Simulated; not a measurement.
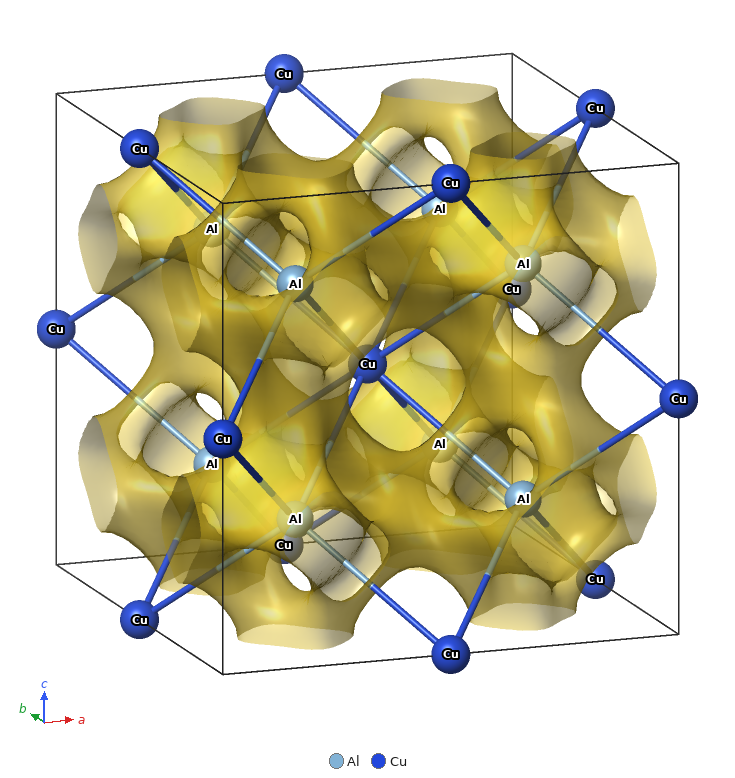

The picture shows: Al2Cu. Isosurface of the ELF at 0.55 (yellow), seen slightly off an axis. Only the valence region is drawn (cores and ρ < 0.01 e/Å³ removed). Sticks mark near contacts.

Space group Fm-3m; a structure from a database of computed crystals, not necessarily the ambient phase; computed without spin polarisation.

Level of theory: DFT r2SCAN, scalar-relativistic, plane waves, PAW.

In a PAW calculation such maps are meaningful between the atoms, not at the nuclei.

Where are the electrons localised?

The ELF exceeds this value in one network that runs through the whole crystal, counted in one cell of 12 atoms. Regions shared between cells count once. Along the contacts the grid gives the following. Al–Cu (2.48 Å): the ELF peaks at about 0.70 between the atoms.

Cost: the r2SCAN single point behind this (3 atoms in its input) took 47 s (wall time) on one thread of Intel Xeon at 2.7 GHz, with a peak memory of 0.77 GiB. The host was shared, so the time is rough. The program was a development build.
